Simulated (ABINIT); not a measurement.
# Vibrational spectrum of crystalline AlP

AlP, cubic, space group F4̄3m (No. 216), a = 5.427 Å. The phonons were computed with LDA in ABINIT from force constants that density-functional perturbation theory gave on 4 × 4 × 4 wavevectors, at the computed lattice constants. Acoustic and optical branches have colours of their own.

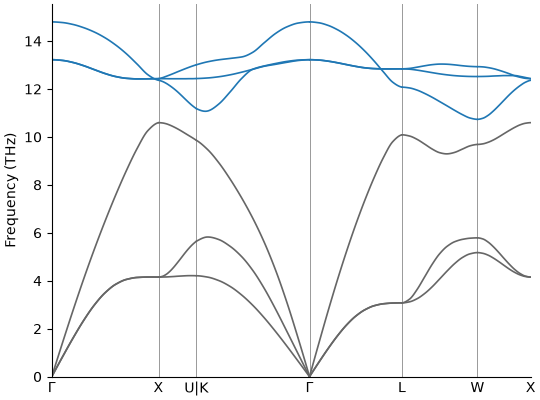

With two atoms in the primitive cell there are six branches, three of them acoustic. On the lines shown the spectrum ends at 14.80 THz, at Γ. Along Γ–X, for example, the two lowest branches coincide: they are the transverse acoustic pair, which reaches 4.15 THz at X. The slopes of the acoustic branches next to Γ give speeds of sound towards X of 4.5 km/s for the two transverse waves and 7.6 km/s for the longitudinal one.

Wall times in the study that this comes from, which may hold more runs than are used here (ABINIT, LDA, AlP, 2 atoms, k-mesh 8×8×8, cutoff 18 Ha), on shared hosts:

| run | q-mesh | hardware | wall time |
| --- | --- | --- | --- |
| single point | – | 2 MPI ranks of Arm Neoverse N1 | 6.9 s |
| phonons by linear response | 4×4×4 | 2 MPI ranks of Arm Neoverse N1 | 31 min |
| phonon dispersion | 4×4×4 | 1 thread of Arm Neoverse N1 | 0.96 s |

Each time is that of one step. Some steps read the files of earlier runs, which need not all be listed here.
